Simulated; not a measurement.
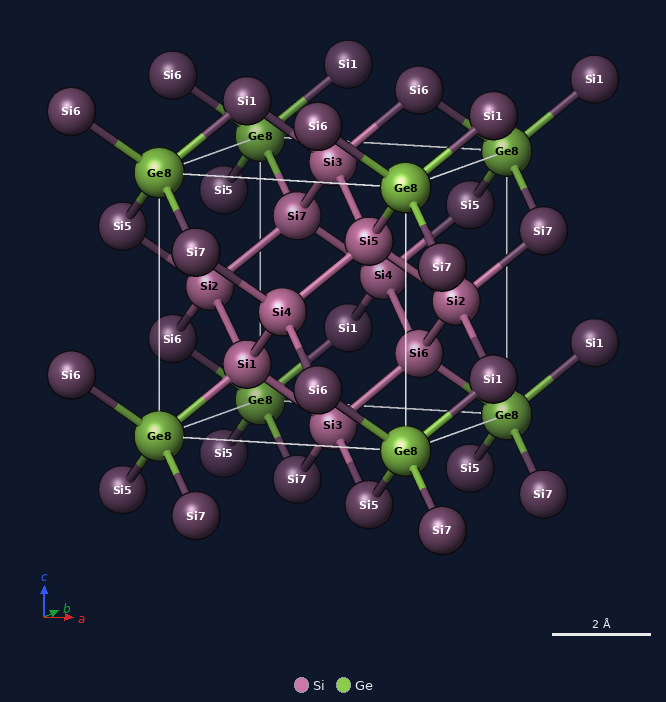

**Figure 1.** The input geometry (ball-and-stick view of the cell of the calculation, seen slightly off an axis; neighbours outside the cell are drawn fainter; atoms are numbered from 1 in the order of the input). An atom can appear more than once, as a periodic image.

**GeSi7: field-gradient calculation**

The run: field-gradient calculation of GeSi7 (P-43m, 8 atoms in the cell). Method and program: DFT PBEsol, scalar-relativistic, plane waves, PAW, no spin polarisation.

The structure derives from a Materials Project entry. It belongs to a series of runs on one base structure; here: field gradients and polarisation. Figures and captions count atoms from 1; the log counts them from 0 in places.

**Input file**
```yaml
crystal:
  lattice:
    - [5.4591768157, 0.0, 0.0]
    - [0.0, 5.4591768157, 0.0]
    - [0.0, 0.0, 5.4591768157]
  atoms:
    - { symbol: Si, position: [0.2525976815, 0.2525976815, 0.2525976815] }
    - { symbol: Si, position: [0.0, 0.5, 0.5] }
    - { symbol: Si, position: [0.5, 0.5, 0.0] }
    - { symbol: Si, position: [0.5, 0.0, 0.5] }
    - { symbol: Si, position: [0.7474023185, 0.2525976815, 0.7474023185] }
    - { symbol: Si, position: [0.7474023185, 0.7474023185, 0.2525976815] }
    - { symbol: Si, position: [0.2525976815, 0.7474023185, 0.7474023185] }
    - { symbol: Ge, position: [0.0, 0.0, 0.0] }
basis:
  ecutwfc: 420
kpoints:
  mp_grid: { grid: [8, 8, 8] }
hamiltonian:
  xc: pbesol
scf:
  occupations: { method: fixed }
output:
  forces: true
  stress: true
  eigenvalues: true
  efg: {}
  polarization: {}
checkpoint:
  read: start.run
  write: ck
  compress: false
  write_wavefunctions: false
  write_every: 100000
```

Launch command:
```bash
dft run input.yaml --threads 4 --pin off --max-ram 12288MiB --backend cpu --events-out ev --progress --plain --runs-dir out
```

**Log**
```
Engine: dft, x86_64-unknown-linux-gnu
Pseudopotentials: kind: paw
Pseudopotential: Si, paw, valence charge 4, recommended cutoff 420 eV (normal), Si.paw
Pseudopotential: Ge, paw, valence charge 14, recommended cutoff 420 eV (normal), Ge.paw
Functional definition: PBEsol
  exchange = pbesol_x
  correlation = pbesol_c
Crystal: 8 atoms, lattice volume = 162.698 Å³
Basis set: ecut = 420 eV, 3191 PW (Γ), exchange–correlation on 80×80×80 points (8 copies of the dense FFT grid, shifted against one another)
Bands: 29, of which v1, the nominal top of the filled ones, is band 21 counted from 1 (20 counted from 0)
Symmetry: 24 space group operations
Space group: P-43m (ITA 215), of the structure as read, at distance tolerance 5.5e-5 Å
k-points: 35 of 512 (time reversal used)
Non-local potential: Si, projectors of the file, l = 0: 2, l = 1: 2, l = 2: 2
Non-local potential: Ge, projectors of the file, l = 0: 2, l = 1: 2, l = 2: 3, l = 3: 1
PAW form: soft (Blöchl's): semilocal exchange-correlation on the pseudo side does not see the compensation charge
PAW frozen core: Si, regenerated for the run's functional, and the local potential with it (the file was generated under x = pbe(κ = 0.804, μ = 0.2195149727645171), c = pbe(β = 0.06672455060314922))
PAW frozen core: Ge, regenerated for the run's functional, and the local potential with it (the file was generated under x = pbe(κ = 0.804, μ = 0.2195149727645171), c = pbe(β = 0.06672455060314922))
PAW one-centre angular grid: Si, 110 points (default); XC on 64 Gauss nodes
PAW one-centre angular grid: Ge, 590 points (default); XC on 64 Gauss nodes
Initial density: read from a saved state, or passed on in memory by an earlier SCF of this step, an earlier step, the calling program or the single point that the run made first
Stability of the state it starts from, as read at its close in the unpolarized treatment: not read negative (Ritz values of 1 − χ₀K, real part plus size of imaginary part, from 0.93 to 0.95, by its mixing steps under the symmetry group of the SCF that read it)
Initial wavefunctions: pseudopotential atomic-orbital guess
Functional: x = pbesol(κ = 0.804, μ = 0.12345679012345678), c = pbesol(β = 0.046)
iter 1 solved again at ethr=1.37e-7 eV; its pass at ethr=3.10e-3 eV (dr2=5.74e-5 eV) is discarded
SCF iter   1: F=—  HF=-8603.906308 eV  |F-HF|=—  |Δ(HF+E_count)|=         —  Δρ=2.93e-7  dr2=1.17e-10  ethr=1.37e-7  ⟨swp⟩=3.4  Hψ=6730  notcnv=0  defer=201
eigensolver tolerance schedule: the retry pair's looser diagonalisation over-reported the residual by 489194.04 of it (diagonalisation noise at an unbounded share of the residual, at the tolerance the schedule requests for it); recorded, not acted on — ethr = c·dr2/N_el stays at c = 1.0e-1
preconditioner: auto → Resta (q_TF=auto, 2.177 Å⁻¹)  ε∞=5.3  [insulator: Δε(μ)=0.279 eV  Ē_g=7.902 eV  n_scr=26 (ndim 8)  ℏωp=16.5 eV  f_vac=0.000  ε∞_Penn≈5.3]
SCF iter   2: F=-8603.906308 eV  HF=-8603.906308 eV  |F-HF|=4.00e-11  |Δ(HF+E_count)|=   5.61e-8  Δρ=1.61e-7  dr2=2.94e-11  ethr=1.00e-12  ⟨swp⟩=11.5  Hψ=5728  notcnv=0
SCF 1 converged in 2 iterations: F = -8603.906308 eV  dr2 = 2.94e-11
  greatest PAW one-centre occupation: 0.998 electrons in one spin orbital (limit 2), on the Ge atom at site 7 (counted from 0), in its partial waves of l = 2
NSCF: frozen V_eff on 38 k-points
SCF converged after 2 iterations
Free energy (F): -8603.906308 eV
Harris-Foulkes:  -8603.906308 eV  (|F-HF|=4.00e-11)
Internal energy: -8603.906308 eV  (E = F + TS)
E sigma→0 (E₀):  -8603.906308 eV
Fermi energy:    6.489560 eV
--- Per-component energies (eV) ---
  E_band       = -133.678433
  E_kinetic    = 393.448201
  E_local      = -3218.247103  (includes V_loc(G=0)·N_el)
  E_nonlocal   = 602.947877
  E_hartree    = 1406.161903
  E_xc         = -457.692019
  E_vxc        = -392.532591  (∫ρ·V_xc dr)
  E_paw        = -5472.195972  (= ΣΔE_a)
  E_vpaw       = -331.618898  (= ΣTr[D̂ρ^β])
  E_aug_tail   = 0.000324  (compensation charges beyond the density's cutoff)
  E_ewald      = -1859.468381
  E_core_change = 1.138861  (= ΣΔE_core)
  E_smearing   = -0.000000  (= −TS)
  E_closure    = 0.000000  (closes the sum)
  Σ components = -8603.906308   (vs F -8603.906308, Δ=0.00e0)
--- Forces (eV/Å), atoms counted from 1 ---
  atom   1  Si    -0.00035063    -0.00035063    -0.00035063
  atom   2  Si    -0.00000000     0.00000000     0.00000000
  atom   3  Si    -0.00000000     0.00000000    -0.00000000
  atom   4  Si    -0.00000000    -0.00000000     0.00000000
  atom   5  Si     0.00035063    -0.00035063     0.00035063
  atom   6  Si     0.00035063     0.00035063    -0.00035063
  atom   7  Si    -0.00035063     0.00035063     0.00035063
  atom   8  Ge    -0.00000000     0.00000000    -0.00000000
  max |Σ_I F_I| component: 7.40e-17 eV/Å
--- Stress (GPa, compression-positive) ---
       -0.000391      -0.000000       0.000000
        0.000000      -0.000391      -0.000000
        0.000000      -0.000000      -0.000391
  P = ⅓ Tr σ = -0.0004 GPa (-0.004 kbar)
--- PAW observables at the nuclei: V_zz in 10²¹ V/m², potentials from the cell's mean, atoms counted from 1 ---
  atom   1  Si V_zz =    +0.653881   η = 0.0000   by run symmetry: allowed
            electrostatic potential = -1358.585573 V   contact ρ = none
  atom   2  Si V_zz =    -0.045020   η = 0.0000   by run symmetry: allowed
            electrostatic potential = -1358.657149 V   contact ρ = none
  atom   3  Si V_zz =    -0.045020   η = 0.0000   by run symmetry: allowed
            electrostatic potential = -1358.657149 V   contact ρ = none
  atom   4  Si V_zz =    -0.045020   η = 0.0000   by run symmetry: allowed
            electrostatic potential = -1358.657149 V   contact ρ = none
  atom   5  Si V_zz =    +0.653881   η = 0.0000   by run symmetry: allowed
            electrostatic potential = -1358.585573 V   contact ρ = none
  atom   6  Si V_zz =    +0.653881   η = 0.0000   by run symmetry: allowed
            electrostatic potential = -1358.585573 V   contact ρ = none
  atom   7  Si V_zz =    +0.653881   η = 0.0000   by run symmetry: allowed
            electrostatic potential = -1358.585573 V   contact ρ = none
  atom   8  Ge V_zz =    +0.000000   η = 0.0000   by run symmetry: forbidden
            electrostatic potential = -4319.833020 V   contact ρ = none
--- Band table (eV; the first three rows and the last of 35) ---
  k-point 0: bands = ["-17.6640", "-17.6640", "-17.6640", "-17.6383", "-17.6383", "-5.6101", "-1.9481", "-1.3839", "-1.3839", "-1.3603", "-1.3603", "-1.3603", "3.5706", "3.5706", "3.5706", "3.6178", "3.6178", "3.6178", "6.4896", "6.4896", "6.4896", "6.7684", "7.1560", "7.1560", "7.1560", "7.2186", "7.2186", "9.0252", "9.0252"]
  k-point 1: bands = ["-17.6640", "-17.6640", "-17.6640", "-17.6383", "-17.6383", "-5.5426", "-2.4484", "-1.7086", "-1.3633", "-1.3374", "-1.3374", "-0.4339", "3.3958", "3.4020", "3.4020", "3.4152", "3.6587", "3.6587", "6.0244", "6.2275", "6.2275", "6.9040", "7.2696", "7.5083", "7.5083", "7.5319", "7.5656", "8.8544", "9.3804"]
  k-point 2: bands = ["-17.6641", "-17.6641", "-17.6640", "-17.6383", "-17.6382", "-5.3409", "-3.2348", "-1.6818", "-1.3114", "-1.2795", "-1.2795", "0.6171", "3.0187", "3.0201", "3.0201", "3.0392", "3.8436", "3.8436", "5.0668", "5.6757", "5.6757", "6.9880", "7.8778", "8.2883", "8.4079", "8.4079", "8.4447", "8.4777", "10.1851"]
  k-point 34: bands = ["-17.6642", "-17.6642", "-17.6642", "-17.6381", "-17.6381", "-3.6325", "-3.1739", "-3.1739", "-3.1739", "-0.7906", "-0.5071", "-0.5071", "-0.5071", "5.1606", "5.1606", "5.2130", "5.2130", "5.2130", "5.3905", "5.3905", "5.3905", "7.4543", "7.9080", "7.9080", "7.9080", "9.6711", "9.6711", "9.6711", "9.8393"]
--- Formal polarisation (Berry phase): one branch of a lattice of values; only differences between neighbouring runs are physical ---
  axis  mesh            electronic          ionic      p = total  spread (rad)  least overlap  resolved gap  δp at fixed H ≤   (phases in cycles; p mod 2; gap in eV; gap and δp judge the states as solved, not the mesh's step, its correction or the SCF's stop)
  b1    8×8×8          -0.00000000    12.00000000    12.00000000      0.005233         0.9162        0.2788           1.9e-5
  b2    8×8×8          -0.00000000    12.00000000    12.00000000      0.005233         0.9162        0.2788           1.9e-5
  b3    8×8×8          -0.00000000    12.00000000    12.00000000      0.005233         0.9162        0.2788           1.9e-5
  quantum along a1:   0.06710821 e/Å² =   107.519211 µC/cm²
  quantum along a2:   0.06710821 e/Å² =   107.519211 µC/cm²
  quantum along a3:   0.06710821 e/Å² =   107.519211 µC/cm²
  P = (  0.40264928,   0.40264928,   0.40264928) e/Å² = (  645.115265,   645.115265,   645.115265) µC/cm²  (mod the quanta)
```

**Results in brief**

```tsv
quantity	value
outcome	converged
space group (tolerance 0.01 Å)	P-43m (215)
electrons treated	42
free energy	−8603.9063 eV
Fermi energy	6.490 eV
gap on the k-point mesh	0.28 eV
pressure	0.00 GPa
field gradient V_zz (10²¹ V/m²)	Si 0.65, Si −0.0450, Si −0.0450, Si −0.0450, Si 0.65, Si 0.65, Si 0.65, Ge 0.0000
largest force (length of the vector)	0.001 eV/Å
hardware	4 threads of AMD EPYC (Zen 3), 32 GiB of memory available, shared host
wall time	21 s (CPU time 75 s)
peak memory	1.1 GiB
```
